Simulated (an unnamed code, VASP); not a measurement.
# ZrTiGe2: VASP beside the unnamed code

Wanted: the spread between two codes on one cell, functional and k mesh. The cell is invented: As first built, before any earlier steps moved the atoms (in the runner's words): it takes the ZrTiC2 structure with some of its atoms replaced by other elements, volume scaled by an estimate. It may not be a known or stable phase. The cell is taken from a series of VASP runs on this material, whose earlier steps may have relaxed, scaled or displaced it; both programs get it as it stands. Valence electrons are named where the data sets of a main pair hold unlike numbers.

Main program and level: unnamed code; plane waves, with VASP 6.6.1 beside it; band structure at r2SCAN.

## 1. Starting point

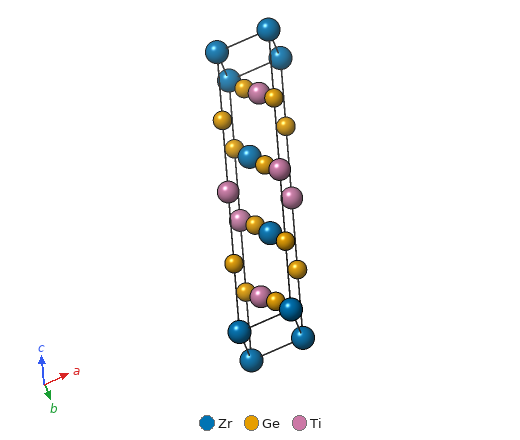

The cell as given, from a free direction (zirconium blue, germanium orange, titanium pink). This picture shows the conventional cell, with its axes. Some periodic images of atoms are drawn too.

## 2. The unnamed code: band structure, r2SCAN

The unnamed code runs on its default PAW (the set named soft_2) files.

A single point gives forces, pressure and levels at one fixed geometry, so differences don't come from the geometry; what else differs is listed under the comparison.

Input file input.yaml:

```yaml
crystal:
  lattice:
    - [1.9187872155, 1.1078125613, 5.9046388265]
    - [-1.9187872155, 1.1078125613, 5.9046388265]
    - [0.0, -2.2156240278, 5.9046388233]
  atoms:
    - { symbol: Zr, position: [0.0, 0.0, 0.0] }
    - { symbol: Ge, position: [0.2439297209, 0.2439297209, 0.2439297209] }
    - { symbol: Ge, position: [0.7560702791, 0.7560702791, 0.7560702791] }
    - { symbol: Ti, position: [0.5, 0.5, 0.5] }
hamiltonian:
  xc: r2scan
  pseudopotentials: { kind: paw }
kpoints:
  mp_grid: { grid: [6, 6, 6] }
  band_path:
    path:
      - [0.0, 0.0, 0.0]
      - [0.13333, 0.0, 0.0]
      - [0.3, 0.0, 0.0]
      - [0.46667, 0.0, 0.0]
      - [0.5, 0.03803, -0.03803]
      - [0.5, 0.1014, -0.1014]
      - [0.5, 0.16478, -0.16478]
      - [0.76855, 0.5, 0.23145]
      - [0.66526, 0.5, 0.33474]
      - [0.56197, 0.5, 0.43803]
      - [0.46667, 0.46667, 0.46667]
      - [0.3, 0.3, 0.3]
      - [0.13333, 0.13333, 0.13333]
      - [0.0, 0.0, 0.0]
      - [0.11502, 0.0, -0.11502]
      - [0.20704, 0.0, -0.20704]
      - [0.32206, 0.0, -0.32206]
      - [0.62395, 0.37605, 0.0]
      - [0.5723, 0.4277, 0.0]
      - [0.52066, 0.47934, 0.0]
      - [0.52066, 0.52066, 0.02535]
      - [0.5723, 0.5723, 0.08873]
      - [0.62395, 0.62395, 0.15211]
      - [0.6446, 0.6446, 0.21079]
      - [0.59296, 0.59296, 0.31408]
      - [0.54132, 0.54132, 0.41737]
      - [0.5, 0.0, 0.0]
      - [0.60329, 0.11502, 0.11502]
      - [0.70658, 0.23004, 0.23004]
      - [0.80987, 0.34507, 0.34507]
    npoints: 1
scf:
  occupations: { method: fermi_dirac, width: 0.05 }
  n_extra_bands: 8
output:
  forces: true
  stress: true
  eigenvalues: true
```

On the command line:

```console
$ dft run input.yaml --threads 2 --pin off --max-ram 4608MiB --backend cpu --events-out ev --progress --plain --runs-dir out
```

Numbers of over 12 decimals in the logs are rounded to 6 here.

Output:

```text
basis.fft_grid_basis auto: the FFT boxes are laid along the combinations [[1, 0, -1], [0, 1, -1], [0, 0, 1]] of the cell's own vectors, 3.838, 3.838 and 6.307 Å long. The dense box has 30×30×48 points. Along the cell's own vectors, as sized, it would have 48×48×48, 2.56 times as many. Of the 12 symmetry operations that the crystal satisfies within crystal.symmetry.tolerance (time reversal apart; of a slab, those that [...]
scf.n_extra_bands = 8 over 26 filled bands (N_el = 52.0): the run solves 34 bands
Engine: dft, aarch64-unknown-linux-gnu
Pseudopotentials: kind: paw
Pseudopotential: Zr, paw, valence charge 12, recommended cutoff 500 eV (meta_gga), Zr.paw
Pseudopotential: Ge, paw, valence charge 14, recommended cutoff 500 eV (meta_gga), Ge.paw
Pseudopotential: Ti, paw, valence charge 12, recommended cutoff 500 eV (meta_gga), Ti.paw
Functional definition: r2SCAN
  parameter k0 = 0.174
  parameter k1 = 0.065
  parameter a1 = 4.9479
  exchange = r2scan_x(k0 = k0, k1 = k1, a1 = a1)
  correlation = r2scan_c
Crystal: 4 atoms, lattice volume = 75.307 Å³
Basis set: ecut = 500 eV, 1881 PW (Γ), FFT grids on a1−a3, a2−a3, a3, exchange–correlation on 120×120×192 points (64 copies of the dense FFT grid, shifted against one another)
Bands: 34, of which v1, the nominal top of the filled ones, is band 26 counted from 1 (25 counted from 0)
Symmetry: 12 space group operations
Space group: R-3m (ITA 166), of the structure as read, at distance tolerance 4.2e-5 Å
k-points: 32 of 216
Non-local potential: Zr, projectors of the file, l = 0: 3, l = 1: 2, l = 2: 2, l = 3: 2
Non-local potential: Ge, projectors of the file, l = 0: 2, l = 1: 2, l = 2: 3, l = 3: 1
Non-local potential: Ti, projectors of the file, l = 0: 3, l = 1: 2, l = 2: 3, l = 3: 1
PAW form: soft (Blöchl's): semilocal exchange-correlation on the pseudo side does not see the compensation charge
PAW frozen core: Zr, regenerated for the run's functional (the file was generated under x = pbe(κ = 0.804, μ = 0.219515), c = pbe(β = 0.066725))
PAW frozen core: Ge, regenerated for the run's functional (the file was generated under x = pbe(κ = 0.804, μ = 0.219515), c = pbe(β = 0.066725))
PAW frozen core: Ti, regenerated for the run's functional (the file was generated under x = pbe(κ = 0.804, μ = 0.219515), c = pbe(β = 0.066725))
PAW one-centre angular grid: Zr, 590 points (default); XC on 160 Gauss nodes
PAW one-centre angular grid: Ge, 590 points (default); XC on 160 Gauss nodes
PAW one-centre angular grid: Ti, 590 points (default); XC on 160 Gauss nodes
Initial density: superposition of atomic densities (neutral atoms: chi_scale 0, normalization atom), corrected by the library's trained network
Initial wavefunctions: pseudopotential atomic-orbital guess
Functional: x = r2scan, c = r2scan; τ floored in thin density (d = 2e-4 eV/Å³)
SCF iter   1: F=—  HF=-15307.948901 eV  |F-HF|=—  |Δ(HF+E_count)|=         —  Δρ=1.90e-2  dr2=4.22e-1  dr2_τ=3.06e-2  ethr=1.77e-3  ⟨swp⟩=6.0  Hψ=3849  notcnv=0  defer=2
preconditioner: auto → Kerker (q_TF=auto, 2.565 Å⁻¹)  [metal: Δε(μ)=0.062 eV  Ē_g=18.184 eV  σ=0.050 eV  W_gap=0.28  n_scr=22 (ndim 8)  ℏωp=25.7 eV  f_vac=0.000  D(μ)=1.00/eV (n_scr^D=2)]
SCF iter   2: F=—  HF=-15307.980067 eV  |F-HF|=—  |Δ(HF+E_count)|=   3.12e-2  Δρ=9.21e-3  dr2=9.82e-2  dr2_τ=9.52e-3  ethr=8.12e-4  ⟨swp⟩=3.0  Hψ=2361  notcnv=0  defer=50
SCF iter   3: F=—  HF=-15307.975455 eV  |F-HF|=—  |Δ(HF+E_count)|=   4.61e-3  Δρ=4.81e-3  dr2=2.00e-2  dr2_τ=8.74e-4  ethr=1.89e-4  ⟨swp⟩=2.1  Hψ=1307  notcnv=0  defer=50
SCF iter   4: F=—  HF=-15307.977070 eV  |F-HF|=—  |Δ(HF+E_count)|=   1.61e-3  Δρ=1.56e-3  dr2=2.09e-3  dr2_τ=1.03e-4  ethr=3.84e-5  ⟨swp⟩=2.0  Hψ=1472  notcnv=0  defer=50
SCF iter   5: F=—  HF=-15307.977194 eV  |F-HF|=—  |Δ(HF+E_count)|=   1.24e-4  Δρ=4.93e-4  dr2=1.94e-4  dr2_τ=1.14e-5  ethr=4.01e-6  ⟨swp⟩=2.0  Hψ=1638  notcnv=0  defer=50
SCF iter   6: F=—  HF=-15307.977250 eV  |F-HF|=—  |Δ(HF+E_count)|=   5.57e-5  Δρ=2.13e-4  dr2=4.34e-5  dr2_τ=1.11e-6  ethr=3.72e-7  ⟨swp⟩=2.0  Hψ=1612  notcnv=0  defer=50
SCF iter   7: F=—  HF=-15307.977280 eV  |F-HF|=—  |Δ(HF+E_count)|=   2.98e-5  Δρ=6.46e-5  dr2=3.50e-6  dr2_τ=9.02e-8  ethr=8.36e-8  ⟨swp⟩=2.0  Hψ=1352  notcnv=0  defer=49
SCF iter   8: F=—  HF=-15307.977284 eV  |F-HF|=—  |Δ(HF+E_count)|=   4.10e-6  Δρ=1.86e-5  dr2=3.77e-7  dr2_τ=8.87e-9  ethr=6.74e-9  ⟨swp⟩=3.0  Hψ=1933  notcnv=0  defer=49
SCF iter   9: F=-15307.977284 eV  HF=-15307.977284 eV  |F-HF|=1.19e-8  |Δ(HF+E_count)|=   4.77e-7  Δρ=5.13e-6  dr2=2.43e-8  dr2_τ=5.32e-10  ethr=1.92e-10  ⟨swp⟩=9.0  Hψ=4460  notcnv=0
SCF 1 converged in 9 iterations: F = -15307.977284 eV  dr2 = 2.43e-8
  greatest PAW one-centre occupation: 1.001 electrons in one spin orbital (limit 2), on the Ti atom at site 3 (counted from 0), in its partial waves of l = 1
NSCF: frozen V_eff on 30 k-points
SCF converged after 9 iterations
Free energy (F): -15307.977284 eV
Harris-Foulkes:  -15307.977284 eV  (|F-HF|=1.19e-8)
Internal energy: -15307.969597 eV  (E = F + TS)
E sigma→0 (E₀):  -15307.973440 eV
Entropy (-TS):   -0.007688 eV (-1.922 meV/atom)
Fermi energy:    12.868833 eV
--- Per-component energies (eV) ---
  E_band       = -487.332467
  E_kinetic    = 829.665460
  E_local      = -5876.694786  (includes V_loc(G=0)·N_el)
  E_nonlocal   = 925.768472
  E_hartree    = 2498.665363
  E_xc         = -389.692384
  E_vxc        = -483.586931  (∫ρ·V_xc dr)
  E_paw        = -8094.045758  (= ΣΔE_a)
  E_vpaw       = -909.221763  (= ΣTr[D̂ρ^β])
  E_aug_tail   = 0.000130  (compensation charges beyond the density's cutoff)
  E_vtau       = 29.405913  (kinetic-family band-sum trace: ∫τ·v_τ [+ j·A + Jᵃ·Aᵃ] dr)
  E_ewald      = -5199.046363
  E_core_change = -2.589730  (= ΣΔE_core)
  E_smearing   = -0.007688  (= −TS)
  E_closure    = -0.000000  (closes the sum)
  Σ components = -15307.977284   (vs F -15307.977284, Δ=0.00e0)
--- Forces (eV/Å), atoms counted from 1 ---
  atom   1  Zr    -0.00000000     0.00000000    -0.00000000
  atom   2  Ge    -0.00000000    -0.00000000    -0.00765356
  atom   3  Ge     0.00000000     0.00000000     0.00765356
  atom   4  Ti    -0.00000000     0.00000000     0.00000000
  max |Σ_I F_I| component: 2.31e-18 eV/Å
--- Stress (GPa, compression-positive) ---
       -0.270206       0.000000      -0.000000
        0.000000      -0.270206       0.000000
       -0.000000       0.000000       0.620154
  P = ⅓ Tr σ = 0.0266 GPa (0.266 kbar)
--- Band table (eV; the first three rows and the last of 32) ---
  k-point 0: bands = [... 22 lower, 10.3074, 12.8711, 12.8711, 13.3428, 13.4694, 13.4694, 15.0102, 15.0102, ... 4 higher]
  k-point 1: bands = [... 22 lower, 10.4786, 11.7189, 12.2785, 12.3792, 13.3680, 13.6074, 14.6806, 14.7511, ... 4 higher]
  k-point 2: bands = [... 22 lower, 9.9299, 10.8124, 11.1701, 11.6514, 13.5558, 14.0786, 14.3926, 14.9471, ... 4 higher]
  k-point 31: bands = [... 22 lower, 11.2174, 11.2174, 11.4360, 11.4360, 13.4885, 13.4885, 14.0837, 14.0837, ... 4 higher]
```

It took 9.3 s on 2 threads of Arm Neoverse V2, shared host; peak memory 0.6 GiB.

## 3. VASP: band structure, r2SCAN

The same cell, functional, mesh and smearing now go to VASP, with its own data sets.

Lines of VASP's logs that name or quote its potential files are left out.

Input file INCAR:

```
SYSTEM = ZrTiGe2
PREC = Accurate
ENCUT = 410
EDIFF = 1E-06
NELM = 100
ISMEAR = -1
SIGMA = 0.05
LREAL = .FALSE.
ALGO = Normal
METAGGA = R2SCAN
LASPH = .TRUE.
NBANDS = 40
LORBIT = 11
LWAVE = .FALSE.
LCHARG = .FALSE.
KPAR = 2
```

Input file POSCAR:

```
ZrTiGe2
1.0
    1.9187872155      1.1078125613      5.9046388265
   -1.9187872155      1.1078125613      5.9046388265
    0.0000000000     -2.2156240278      5.9046388233
Zr Ge Ti
1 2 1
Direct
    0.0000000000      0.0000000000      0.0000000000
    0.2439297209      0.2439297209      0.2439297209
    0.7560702791      0.7560702791      0.7560702791
    0.5000000000      0.5000000000      0.5000000000
```

Input file KPOINTS:

```
Automatic mesh
0
Gamma
6 6 6
0 0 0
```

Input file KPOINTS_OPT:

```
Line mode
16
Line-mode
Reciprocal
  0.00000000   0.00000000   0.00000000 GAMMA
  0.50000000   0.00000000   0.00000000 L

  0.50000000   0.00000000   0.00000000 L
  0.50000000   0.19013349  -0.19013349 B1

  0.80986651   0.50000000   0.19013349 B
  0.50000000   0.50000000   0.50000000 Z

  0.50000000   0.50000000   0.50000000 Z
  0.00000000   0.00000000   0.00000000 GAMMA

  0.00000000   0.00000000   0.00000000 GAMMA
  0.34506675   0.00000000  -0.34506675 X

  0.65493325   0.34506675   0.00000000 Q
  0.50000000   0.50000000   0.00000000 F

  0.50000000   0.50000000   0.00000000 F
  0.65493325   0.65493325   0.19013349 P1

  0.65493325   0.65493325   0.19013349 P1
  0.50000000   0.50000000   0.50000000 Z

  0.50000000   0.00000000   0.00000000 L
  0.80986651   0.34506675   0.34506675 P
```

The projector-augmented-wave data sets are Zr_sv, Ge_d and Ti_sv (PBE family, release 64).

On the command line:

```console
$ mpirun -np 2 vasp_std
```

Output:

```text
[banner, memory and clock lines left out]
running    2 mpi-ranks, on    1 nodes
 distrk:  each k-point on    1 cores,    2 groups
 distr:  one band on    1 cores,    1 groups

 POSCAR found type information on POSCAR ZrGeTi
 POSCAR found :  3 types and       4 ions
|                                                                             |
|               ----> ADVICE to this user running VASP <----                  |
|                                                                             |
|     You enforced a specific xc type in the INCAR file but a different       |
|     [... a line on the potential file left out ...]
|     I HOPE YOU KNOW WHAT YOU ARE DOING!                                     |
|                                                                             |

 LDA part: xc-table for (None), standard interpolation
 POSCAR, INCAR and KPOINTS ok, starting setup
 FFT: planning ... GRIDC
 FFT: planning ... GRID_SOFT
 FFT: planning ... GRID
 WAVECAR not read
 entering main loop
       N       E                     dE             d eps       ncg     rms          rms(c)
DAV:   1     0.513561904748E+03    0.51356E+03   -0.21989E+04  3368   0.272E+03
DAV:   2     0.143827797673E+02   -0.49918E+03   -0.47442E+03  2624   0.730E+02
DAV:   3    -0.736063981063E+02   -0.87989E+02   -0.86326E+02  3352   0.181E+02
DAV:   4    -0.806935565765E+02   -0.70872E+01   -0.69592E+01  3760   0.511E+01
DAV:   5    -0.809228219849E+02   -0.22927E+00   -0.22923E+00  3344   0.890E+00    0.196E+01
DAV:   6    -0.669692019794E+02    0.13954E+02   -0.16115E+01  3368   0.415E+01    0.879E+00
DAV:   7    -0.666221914208E+02    0.34701E+00   -0.15373E+01  3048   0.186E+01    0.541E+00
DAV:   8    -0.661762604447E+02    0.44593E+00   -0.12394E+00  3608   0.535E+00    0.164E+00
DAV:   9    -0.662043483924E+02   -0.28088E-01   -0.13654E-01  3056   0.199E+00    0.870E-01
DAV:  10    -0.662156990137E+02   -0.11351E-01   -0.21588E-02  3568   0.129E+00    0.265E-01
DAV:  11    -0.662169793716E+02   -0.12804E-02   -0.26221E-03  3472   0.332E-01    0.856E-02
DAV:  12    -0.662169708926E+02    0.84790E-05   -0.39014E-04  3496   0.154E-01    0.414E-02
DAV:  13    -0.662169715559E+02   -0.66323E-06   -0.50898E-05  3192   0.508E-02    0.772E-03
DAV:  14    -0.662169671430E+02    0.44128E-05   -0.54911E-06  2984   0.197E-02    0.408E-03
DAV:  15    -0.662169671861E+02   -0.43115E-07   -0.46338E-07  1864   0.529E-03
   1 F= -.66216967E+02 E0= -.66213099E+02  d E =-.773580E-02
 Start KPOINTS_OPT (optional k-point list driver)
k-point batch [1-32\144]
       N       E                     dE             ncg
DAV:   1    -0.468680133773E+04   -0.42126E+05     3376
DAV:   2    -0.207473770315E+05   -0.16061E+05     2560
DAV:   3    -0.234902233306E+05   -0.27428E+04     3368
DAV:   4    -0.236893194292E+05   -0.19910E+03     3656
DAV:   5    -0.236976548707E+05   -0.83354E+01     3416
DAV:   6    -0.236977809516E+05   -0.12608E+00     3456
DAV:   7    -0.236977869228E+05   -0.59712E-02     3536
DAV:   8    -0.236977869904E+05   -0.67610E-04     3456
DAV:   9    -0.236977869918E+05   -0.13686E-05     2040
DAV:  10    -0.236977869920E+05   -0.23584E-06     1984
[...]
k-point batch [129-144\144]
       N       E                     dE             ncg
DAV:   1     0.130292648505E+05   -0.26238E+05     1688
DAV:   2     0.492742311808E+04   -0.81018E+04     1288
DAV:   3     0.355322038976E+04   -0.13742E+04     1728
DAV:   4     0.345744241383E+04   -0.95778E+02     1784
DAV:   5     0.345316565511E+04   -0.42768E+01     1680
DAV:   6     0.345310274661E+04   -0.62909E-01     1704
DAV:   7     0.345309931714E+04   -0.34295E-02     1736
DAV:   8     0.345309928708E+04   -0.30063E-04     1720
DAV:   9     0.345309928631E+04   -0.77170E-06      960
```

(Part 1 of 2 ends here.)

[Lines on the potential files, build, host, timing and source positions are cut from VASP's logs without a mark.]

[Logs are printed without paths, hosts, clocks, repeated set-up lines and the standing remarks that a program may print on its own settings, such as how far it seeks lower states.]

[Hosts, paths, dates, database ids (printed as entryN), source tags and the programs' standing remarks are cut or masked in the printed files.]
